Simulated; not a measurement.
Single-point calculation, with input and output: NbIn$_{16}$Ga$_{15}$As$_{32}$ (part 1 of 3)

- system: NbIn$_{16}$Ga$_{15}$As$_{32}$ (defect cell, 64 atoms in the cell)
- method: DFT PBE, scalar-relativistic, plane waves, PAW, spin-polarised

The structure derives from a Materials Project entry.

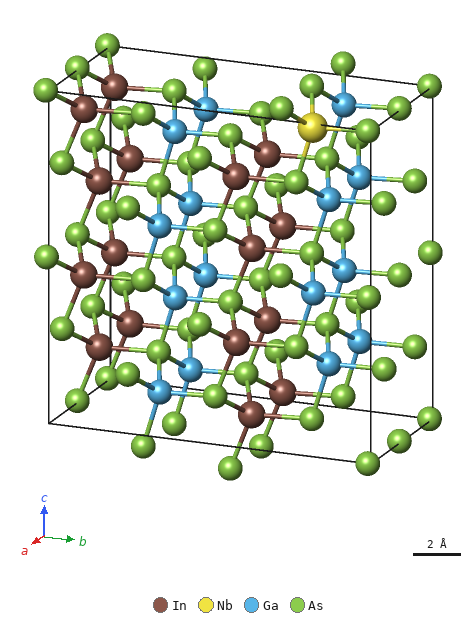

The structure as given in the input (ball-and-stick view of the cell of the calculation, seen slightly off an axis; bonded neighbours outside the cell are drawn too). An atom can appear more than once, as a periodic image.

## Summary

```csv
quantity,value
outcome,converged
electrons treated,896
free energy,−306274.1729 eV
Fermi energy,7.556 eV
gap on the k-point mesh,none (metallic)
net moment of the cell,1.00 μB
integrated absolute moment,1.29 μB
largest force (length of the vector),0.065 eV/Å
hardware,"8 threads of Arm Neoverse V1, 24 GiB of memory available, shared host"
wall time,4.8 min (CPU time 37 min)
peak memory,11 GiB
```

## Input
```yaml
crystal:
  lattice:
    - [4.22883, 7.324548, 0.0]
    - [0.0, -2.441516, -13.801021]
    - [-12.68649, 7.324548, -1.0e-06]
  atoms:
    - { symbol: In, position: [0.7626967461, 0.0647537957, 0.9199706013] }
    - { symbol: In, position: [0.2699023177, 0.0645941261, 0.9200877005] }
    - { symbol: In, position: [0.5162878329, 0.0643137352, 0.6716000027] }
    - { symbol: In, position: [0.3917409509, 0.5625072666, 0.7959539336] }
    - { symbol: In, position: [0.0162614873, 0.0643353447, 0.6711051745] }
    - { symbol: In, position: [0.890964161, 0.5605012741, 0.7960222969] }
    - { symbol: In, position: [0.2657479866, 0.0642740107, 0.4225883683] }
    - { symbol: In, position: [0.1414471889, 0.5621215696, 0.5465212213] }
    - { symbol: In, position: [0.7662753428, 0.064271836, 0.4228086222] }
    - { symbol: In, position: [0.6402382086, 0.5630206266, 0.5464919604] }
    - { symbol: In, position: [0.0160455765, 0.0640842709, 0.174919849] }
    - { symbol: In, position: [0.8905872231, 0.5624063773, 0.297490301] }
    - { symbol: In, position: [0.5156875546, 0.0644077124, 0.1722967601] }
    - { symbol: In, position: [0.3906808626, 0.5626719591, 0.2972791134] }
    - { symbol: In, position: [0.6407156973, 0.5611363682, 0.0467060829] }
    - { symbol: In, position: [0.1395099874, 0.5618280188, 0.0461273593] }
    - { symbol: Nb, position: [0.9520095498, 0.8103569069, 0.9812055265], spin: 0.53 }
    - { symbol: Ga, position: [0.4533572224, 0.812402254, 0.9826591908] }
    - { symbol: Ga, position: [0.7000999588, 0.8130155072, 0.7316440115] }
    - { symbol: Ga, position: [0.5783438781, 0.3109419998, 0.8585877813] }
    - { symbol: Ga, position: [0.2076435028, 0.8126859593, 0.7317786217] }
    - { symbol: Ga, position: [0.0778208015, 0.3117001914, 0.8580899363] }
    - { symbol: Ga, position: [0.4533965293, 0.8133201338, 0.4852789721] }
    - { symbol: Ga, position: [0.3279568096, 0.3117420134, 0.6088084426] }
    - { symbol: Ga, position: [0.9535031757, 0.8130564014, 0.4847071136] }
    - { symbol: Ga, position: [0.8281113783, 0.3117088652, 0.6090850009] }
    - { symbol: Ga, position: [0.2028266625, 0.8130226754, 0.2382113714] }
    - { symbol: Ga, position: [0.0780347868, 0.3111301323, 0.3593073191] }
    - { symbol: Ga, position: [0.704020902, 0.8133438319, 0.2384509727] }
    - { symbol: Ga, position: [0.5776955818, 0.3119616571, 0.3591508458] }
    - { symbol: Ga, position: [0.8270697795, 0.311709081, 0.1092011846] }
    - { symbol: Ga, position: [0.3278651653, 0.3115998352, 0.1089614336] }
    - { symbol: As, position: [0.9976482728, 0.9898567682, 0.9997046738], spin: 0.2 }
    - { symbol: As, position: [0.4982236145, 0.992262308, 1.0002745061] }
    - { symbol: As, position: [0.7488680488, 0.9925160032, 0.7485859381] }
    - { symbol: As, position: [0.6233769581, 0.491396701, 0.8743875372] }
    - { symbol: As, position: [0.2476526043, 0.9922396048, 0.7485083573] }
    - { symbol: As, position: [0.1243196576, 0.4918519063, 0.8739936346] }
    - { symbol: As, position: [0.4979498041, 0.9926242613, 0.4994717793] }
    - { symbol: As, position: [0.3732894425, 0.4915129488, 0.6241627569] }
    - { symbol: As, position: [0.9981331489, 0.9924402194, 0.49934761] }
    - { symbol: As, position: [0.8728670419, 0.4919149237, 0.6234153614] }
    - { symbol: As, position: [0.2489255197, 0.9924194089, 0.2499862378] }
    - { symbol: As, position: [0.1227701632, 0.4910274489, 0.3741449325] }
    - { symbol: As, position: [0.7468888234, 0.9928510128, 0.2500737912] }
    - { symbol: As, position: [0.6227227258, 0.4918085268, 0.3744702307] }
    - { symbol: As, position: [0.8732338992, 0.4919862178, 0.1250678558] }
    - { symbol: As, position: [0.3718376453, 0.4924502141, 0.1245983453] }
    - { symbol: As, position: [0.8151376064, 0.257789953, 0.9383406913] }
    - { symbol: As, position: [0.3133658442, 0.2578308265, 0.9381022882] }
    - { symbol: As, position: [0.5643222417, 0.2574952831, 0.6879055233] }
    - { symbol: As, position: [0.4397988732, 0.7561648643, 0.8121263716] }
    - { symbol: As, position: [0.0642671852, 0.2573742865, 0.6876822005] }
    - { symbol: As, position: [0.9394009609, 0.7564886309, 0.8098075902], spin: 0.2 }
    - { symbol: As, position: [0.3142755877, 0.2573064849, 0.4380079162] }
    - { symbol: As, position: [0.1888996745, 0.755904085, 0.5618351573] }
    - { symbol: As, position: [0.8140442203, 0.2575879524, 0.4381112356] }
    - { symbol: As, position: [0.6892888049, 0.7567580364, 0.5618719922] }
    - { symbol: As, position: [0.0638669597, 0.2574577448, 0.1874581451] }
    - { symbol: As, position: [0.9390382973, 0.7560698407, 0.3144493327] }
    - { symbol: As, position: [0.5635024526, 0.2575319251, 0.1881622905] }
    - { symbol: As, position: [0.4391989393, 0.756573848, 0.3142465864] }
    - { symbol: As, position: [0.6921566244, 0.7575085612, 0.0648904564], spin: 0.2 }
    - { symbol: As, position: [0.1865795699, 0.7577914316, 0.0640801792], spin: 0.2 }
magnetization:
  spin_polarized: true
basis:
  ecutwfc: 420
  fft_grid_basis: typed
kpoints:
  mp_grid: { grid: [2, 1, 1] }
hamiltonian:
  xc: pbe
  pseudopotentials: { kind: paw }
scf:
  occupations: { method: gaussian, width: 0.05 }
output:
  forces: true
  stress: false
  eigenvalues: true
  bader: true
  write_density: true
  volumetric_format: npy
  populations: true
```

Run as:
```bash
dft run input.yaml --threads 8 --pin off --max-ram 16384MiB --backend cpu --events-out ev --progress --plain --runs-dir out
```

## What the program printed
```
Engine: dft, aarch64-unknown-linux-gnu
Pseudopotentials: kind: paw
Pseudopotential: In, paw, valence charge 13, recommended cutoff 420 eV (normal), In.paw
Pseudopotential: Nb, paw, valence charge 13, recommended cutoff 420 eV (normal), Nb.paw
Pseudopotential: Ga, paw, valence charge 13, recommended cutoff 420 eV (normal), Ga.paw
Pseudopotential: As, paw, valence charge 15, recommended cutoff 420 eV (normal), As.paw
Functional definition: PBE
  parameter kappa = 0.804
  parameter beta = 0.06672455060314922
  exchange = pbe_x(kappa = kappa, mu = beta*pi^2/3)
  correlation = pbe_c(beta = beta)
Crystal: 64 atoms, lattice volume = 1709.906 Å³
Basis set: ecut = 420 eV, 33435 PW (Γ), exchange–correlation on 120×192×200 points (8 copies of the dense FFT grid, shifted against one another)
Bands: 539, of which v1, the nominal top of the filled ones, is band 448 counted from 1 (447 counted from 0)
Symmetry: 1 space group operations
Space group: P1 (ITA 1), of the structure as read, at distance tolerance 1.2e-4 Å
Magnetic group: BNS 1.1 (UNI 1), of the structure as read, at distance tolerance 1.2e-4 Å
k-points: 2
Non-local potential: In, projectors of the file, l = 0: 2, l = 1: 2, l = 2: 2, l = 3: 2
Non-local potential: Nb, projectors of the file, l = 0: 3, l = 1: 2, l = 2: 2, l = 3: 1
Non-local potential: Ga, projectors of the file, l = 0: 2, l = 1: 2, l = 2: 3, l = 3: 1
Non-local potential: As, projectors of the file, l = 0: 2, l = 1: 2, l = 2: 3, l = 3: 1
PAW form: soft (Blöchl's): semilocal exchange-correlation on the pseudo side does not see the compensation charge
PAW one-centre angular grid: In, 590 points (default); XC on 64 Gauss nodes
PAW one-centre angular grid: Nb, 590 points (default); XC on 64 Gauss nodes
PAW one-centre angular grid: Ga, 590 points (default); XC on 64 Gauss nodes
PAW one-centre angular grid: As, 590 points (default); XC on 64 Gauss nodes
Initial density: superposition of atomic densities (chi_scale 0.1, normalization cell, long waves kept (reshape's long-wave potential 0.21 eV rms))
Starting moments: Σ|m| = 1.33 μB on 5 of 64 sites
Initial wavefunctions: pseudopotential atomic-orbital guess
Functional: x = pbe(κ = 0.804, μ = 0.2195149727645171), c = pbe(β = 0.06672455060314922)
SCF iter   1: F=—  HF=-306276.264903 eV  |F-HF|=—  |Δ(HF+E_count)|=         —  Δρ=1.61e-2 (↑1.59e-2 ↓1.61e-2)  dr2=2.89e1  dr2_m=3.17e-2  M=0.855 μB ∫|m|=0.933 μB  β_m=0.30  ethr=3.10e-3  ⟨swp⟩=5.8  Hψ=7108  notcnv=0  defer=52
Mixer restart at iter 1: flushing history
preconditioner: auto → Resta (q_TF=auto, 2.450 Å⁻¹)  ε∞=3.6  [insulator: Δε(μ)=0.074 eV  Ē_g=13.252 eV  σ=0.050 eV  W_gap=0.71  n_scr=428 (ndim 8)  ℏωp=21.4 eV  f_vac=0.012  D(μ)=6.72/eV (n_scr^D=12)  ε∞_Penn≈3.6]
spin=Collinear: Resta preconditioning applied to the charge; magnetization (m = ρ↑ − ρ↓) channel mixes plain (no charge-response kernel on spin).
SCF iter   2: F=—  HF=-306273.869241 eV  |F-HF|=—  |Δ(HF+E_count)|=    2.40e0  Δρ=1.19e-2 (↑1.17e-2 ↓1.19e-2)  dr2=1.22e1  dr2_m=2.69e-2  M=0.986 μB ∫|m|=1.089 μB  β_m=0.56  ethr=3.10e-3  ⟨swp⟩=2.0  Hψ=2502  notcnv=0  defer=340
SCF iter   3: F=—  HF=-306274.073704 eV  |F-HF|=—  |Δ(HF+E_count)|=   2.04e-1  Δρ=3.57e-3 (↑3.44e-3 ↓3.57e-3)  dr2=1.11e0  dr2_m=2.82e-3  M=1.000 μB ∫|m|=1.245 μB  β_m=0.62  ethr=1.36e-3  ⟨swp⟩=2.5  Hψ=2991  notcnv=0  defer=340
SCF iter   4: F=—  HF=-306274.113385 eV  |F-HF|=—  |Δ(HF+E_count)|=   3.97e-2  Δρ=1.28e-3 (↑1.26e-3 ↓1.28e-3)  dr2=1.79e-1  dr2_m=1.86e-4  M=1.000 μB ∫|m|=1.272 μB  β_m=0.66  ethr=1.24e-4  ⟨swp⟩=2.0  Hψ=3478  notcnv=0  defer=340
SCF iter   5: F=—  HF=-306274.139681 eV  |F-HF|=—  |Δ(HF+E_count)|=   2.63e-2  Δρ=4.64e-4 (↑4.64e-4 ↓4.59e-4)  dr2=2.52e-2  dr2_m=2.65e-5  M=1.000 μB ∫|m|=1.289 μB  β_m=0.74  ethr=2.00e-5  ⟨swp⟩=2.0  Hψ=3448  notcnv=0  defer=343
SCF iter   6: F=—  HF=-306274.166663 eV  |F-HF|=—  |Δ(HF+E_count)|=   2.70e-2  Δρ=2.15e-4 (↑2.15e-4 ↓2.11e-4)  dr2=8.12e-3  dr2_m=4.27e-6  M=1.000 μB ∫|m|=1.295 μB  β_m=0.79  ethr=2.81e-6  ⟨swp⟩=2.0  Hψ=3946  notcnv=0  defer=344
SCF iter   7: F=—  HF=-306274.171944 eV  |F-HF|=—  |Δ(HF+E_count)|=   5.28e-3  Δρ=9.37e-5 (↑9.37e-5 ↓9.29e-5)  dr2=1.62e-3  dr2_m=3.72e-6  M=1.000 μB ∫|m|=1.298 μB  β_m=0.78  ethr=9.06e-7  ⟨swp⟩=2.0  Hψ=3738  notcnv=0  defer=344
SCF iter   8: F=—  HF=-306274.172693 eV  |F-HF|=—  |Δ(HF+E_count)|=   7.49e-4  Δρ=5.51e-5 (↑5.51e-5 ↓4.97e-5)  dr2=3.14e-4  dr2_m=1.48e-6  M=1.000 μB ∫|m|=1.297 μB  β_m=0.71  ethr=1.80e-7  ⟨swp⟩=2.0  Hψ=3946  notcnv=0  defer=344
SCF iter   9: F=—  HF=-306274.172854 eV  |F-HF|=—  |Δ(HF+E_count)|=   1.61e-4  Δρ=2.05e-5 (↑2.05e-5 ↓1.79e-5)  dr2=3.57e-5  dr2_m=3.07e-7  M=1.000 μB ∫|m|=1.297 μB  β_m=0.85  ethr=3.51e-8  ⟨swp⟩=2.0  Hψ=3950  notcnv=0  defer=344
SCF iter  10: F=—  HF=-306274.172892 eV  |F-HF|=—  |Δ(HF+E_count)|=   3.88e-5  Δρ=7.07e-6 (↑7.07e-6 ↓6.30e-6)  dr2=4.73e-6  dr2_m=5.10e-8  M=1.000 μB ∫|m|=1.297 μB  β_m=0.78  ethr=3.99e-9  ⟨swp⟩=2.2  Hψ=3951  notcnv=0  defer=344
SCF iter  11: F=—  HF=-306274.172895 eV  |F-HF|=—  |Δ(HF+E_count)|=   2.79e-6  Δρ=2.90e-6 (↑2.90e-6 ↓2.55e-6)  dr2=7.09e-7  dr2_m=1.33e-8  M=1.000 μB ∫|m|=1.297 μB  β_m=0.72  ethr=5.27e-10  ⟨swp⟩=2.0  Hψ=3950  notcnv=0  defer=344
SCF iter  12: F=—  HF=-306274.172896 eV  |F-HF|=—  |Δ(HF+E_count)|=   3.72e-7  Δρ=1.17e-6 (↑1.17e-6 ↓1.05e-6)  dr2=1.01e-7  dr2_m=3.46e-9  M=1.000 μB ∫|m|=1.297 μB  β_m=0.76  ethr=7.92e-11  ⟨swp⟩=2.0  Hψ=3944  notcnv=0  defer=344
SCF iter  13: F=—  HF=-306274.172896 eV  |F-HF|=—  |Δ(HF+E_count)|=   1.70e-7  Δρ=6.49e-7 (↑6.49e-7 ↓5.28e-7)  dr2=4.43e-8  dr2_m=1.24e-9  M=1.000 μB ∫|m|=1.296 μB  β_m=0.80  ethr=1.13e-11  ⟨swp⟩=2.0  Hψ=3947  notcnv=0  defer=344
SCF iter  14: F=-306274.172896 eV  HF=-306274.172896 eV  |F-HF|=7.74e-9  |Δ(HF+E_count)|=   4.02e-8  Δρ=4.21e-7 (↑4.21e-7 ↓2.26e-7)  dr2=1.64e-8  dr2_m=5.65e-10  M=1.000 μB ∫|m|=1.296 μB  ethr=4.94e-12  ⟨swp⟩=9.0  Hψ=11623  notcnv=0
SCF 1 converged in 14 iterations: F = -306274.172896 eV  dr2 = 1.64e-8
  greatest PAW one-centre occupation: 0.999 electrons in one spin orbital (limit 2), on the As atom at site 62 (counted from 0), in its partial waves of l = 2
```

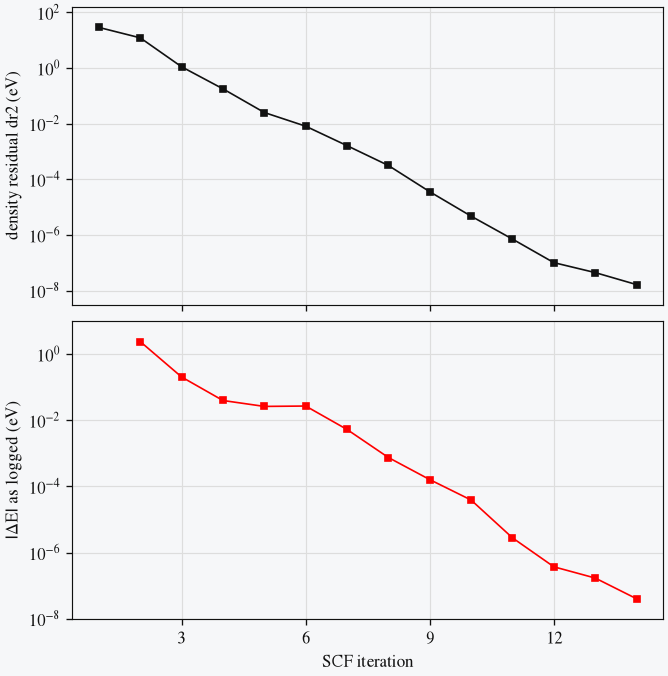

Convergence of the self-consistent field: density residual dr2 and size of the energy change against the SCF iteration. The residual falls at every step.

```
SCF converged after 14 iterations
Magnetization: 1.0000 μB (448.5000 up, 447.5000 down)
Absolute magnetization: 1.2891 μB (∫|ρ↑−ρ↓|, with the PAW one-centre terms)
Spin contamination: 0.0323 ħ² per cell (⟨S²⟩ above its minimum at these occupations)
```
